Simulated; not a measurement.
Al$_{3}$B (charge −1): single-point calculation

- system: Al$_{3}$B, charge −1, multiplicity 2
- method: UKS B3LYP5/6-31++G**

Some settings of this run were made unusual or wrong on purpose. The geometry comes from this level: B3LYP-D4/def2-TZVPD. Figures and captions count atoms from 1; the log counts them from 0 in places.

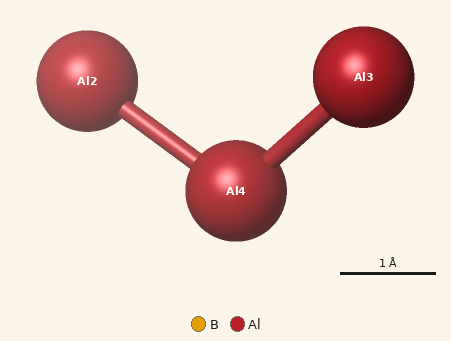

Figure 1. The input geometry (ball-and-stick view, seen at a tilt; atoms are numbered from 1 in the order of the input). Sticks mark near contacts.

Input:
```yaml
crystal:
  periodic: [false, false, false]
  atoms:
    - {symbol: B, position_ang: [1.385439, 0.436459, -0.717701]}
    - {symbol: Al, position_ang: [2.162777, -1.136707, -1.789921]}
    - {symbol: Al, position_ang: [-0.076242, -0.151655, 0.476014]}
    - {symbol: Al, position_ang: [1.385439, 0.486459, -0.717701]}
basis:
  gaussian: {orbitals: "6-31++G**"}
total_charge: -1
magnetization: {spin_polarized: true, initial_magnetization: 1}
hamiltonian: {xc: {name: B3LYP5}}
output: {forces: true}
```

Command:
```bash
dft run in.yaml --threads 4 --pin off --events-out ev --progress --plain --max-ram 3916MiB
```

What the program printed:
```
Functional definition: B3LYP5
  name "B3LYP5"
  cite "Stephens, Devlin, Chabalowski & Frisch, J. Phys. Chem. 98, 11623 (1994) doi:10.1021/j100096a001"
  cite "Becke, Phys. Rev. A 38, 3098 (1988) doi:10.1103/PhysRevA.38.3098"
  cite "Lee, Yang & Parr, Phys. Rev. B 37, 785 (1988) doi:10.1103/PhysRevB.37.785"
  cite "Vosko, Wilk & Nusair, Can. J. Phys. 58, 1200 (1980) doi:10.1139/p80-159"
  parameter a0 = 0.2
  parameter ax = 0.72
  parameter ac = 0.81
  exchange = (1 - a0 - ax)*slater_x + ax*b88_x + a0*exact_x
  correlation = (1 - ac)*vwn5_c + ac*lyp_c
710 factors; integrals over basis functions are off by at most 5.3e-4 eV
mean field evaluation 1: about -6732.4347 eV, gradient 5.1e1 eV
mean field evaluation 2: about -6716.5700 eV, gradient 6.3e1 eV
mean field evaluation 4: about -6735.5126 eV, gradient 2.6e1 eV
mean field evaluation 8: about -6744.6482 eV, gradient 5.6e-1 eV
mean field evaluation 16: about -6746.3321 eV, gradient 1.5e-1 eV
mean field evaluation 32: about -6746.3128 eV, gradient 3.8e-1 eV
mean field evaluation 64: about -6746.2849 eV, gradient 5.6e-1 eV
a density is far from that of the atoms, so the factors are made again for it
919 factors; integrals over basis functions are off by at most 3.3e-5 eV
mean field -6746.33422463 eV, -247.9232099255 hartree, gradient 9.5e-6 eV, S^2 1.213521; 0 other end points of the search recorded, 0 dependent functions left out
the calculation of the forces begins
reference -6746.33438452 eV, -247.9232158014 hartree; 23, 22 occupied and 65, 66 virtual orbitals, 919 factors
Total energy: -6746.33438452 eV, -247.9232158014 hartree
Atom 0 at     1.385439     0.436459    -0.717701 Å, force    34.752009 -346015.183926   -38.020558 eV/Å
Atom 1 at     2.162777    -1.136707    -1.789921 Å, force    -1.170328    -4.241924     0.369832 eV/Å
Atom 2 at    -0.076242    -0.151655     0.476014 Å, force    -3.994264    -4.110499     2.600188 eV/Å
Atom 3 at     1.385439     0.486459    -0.717701 Å, force   -29.587416 346023.536348    35.050538 eV/Å
Dipole moment:     0.246568     0.918631     0.061103 e Å
```

Outcome:

```json
{"quantity": "outcome", "value": "converged"}
{"quantity": "total energy", "value": "−6746.3344 eV"}
{"quantity": "⟨S²⟩", "value": "1.214"}
{"quantity": "SCF solution under orbital rotations", "value": "stable"}
{"quantity": "largest force (length of the vector)", "value": "346023.539 eV/Å"}
{"quantity": "hardware", "value": "4 threads of Arm Neoverse V1, 23 GiB of memory available, shared host"}
{"quantity": "wall time", "value": "43 s (CPU time 2.7 min)"}
{"quantity": "peak memory", "value": "0.29 GiB"}
```

What went wrong:

This input holds a deliberate fault: two atoms are placed far too close. The program still converged, but the numbers can't be taken as results for the intended system. ⟨S²⟩ is 1.21 against 0.75 for a pure state: the solution is spin-contaminated.
